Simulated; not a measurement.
# SnBr₂: valence photoemission at five photon energies

SnBr₂ (space group P3̄m1, No. 164), with a = 4.330 Å and c = 6.560 Å. Computed with LDA (a plane-wave cutoff of 420 eV and 6 × 6 × 4 k-points); the density of states was taken on 12 × 12 × 6 k-points. Each shell's density of states is weighted with its atomic cross section and its angular factor (unpolarised light, analyser at 45°) and broadened (Gaussian of 0.15 eV, Lorentzian of 0.05 eV growing by 0.05 eV per eV of depth).

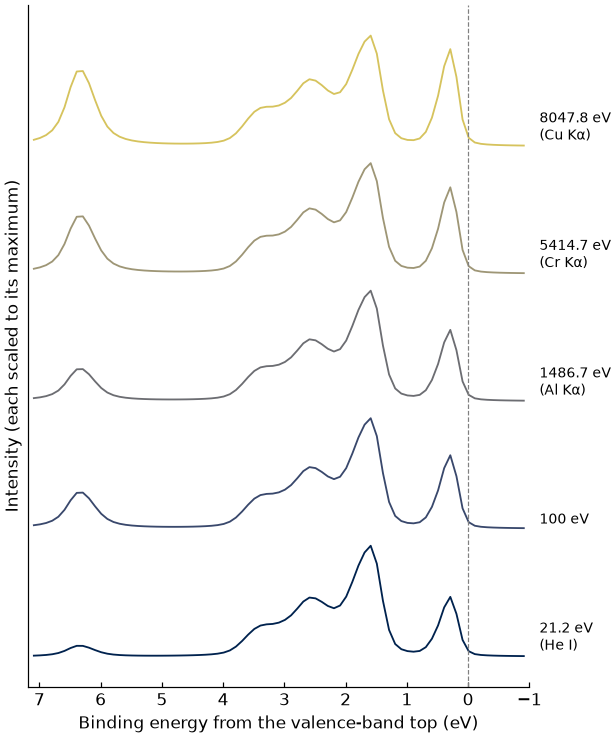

Shares of the plotted intensity:

```
    photon energy  Br 4p (%)  Sn 5s (%)
   21.2 eV (He I)         98          0
           100 eV         81         11
1486.7 eV (Al Kα)         83          9
5414.7 eV (Cr Kα)         72         18
8047.8 eV (Cu Kα)         66         24
```

The strongest peak in the plot stays near 1.6 eV at every photon energy. Sn 5s gives 0 % of the plotted intensity at 21.2 eV and 24 % at 8047.8 eV. Other strong lines lie outside the plot: Br 4s at 14.0 eV (with 100, 1486.7, 5414.7 and 8047.8 eV photons) and Sn 4d at 20.7 eV (with 100, 1486.7, 5414.7 and 8047.8 eV photons). Measured levels of such inner shells lie deeper. Spin–orbit coupling, left out here, splits the Sn 4d line.

Measured spectra hold satellites and a background too, and their peaks are shifted by self-energy effects. The run has no spin–orbit coupling, which matters for Br and Sn. Whether SnBr₂ takes this structure at room conditions isn't tested here.

Cost of the run (SCF, fields at the nuclei and DOS, LDA, SnBr2, 3 atoms, k-mesh 6×6×4, cutoff 420 eV, dense mesh 12×12×6): 4.4 s of wall time on 4 threads of Arm Neoverse V1, shared host.
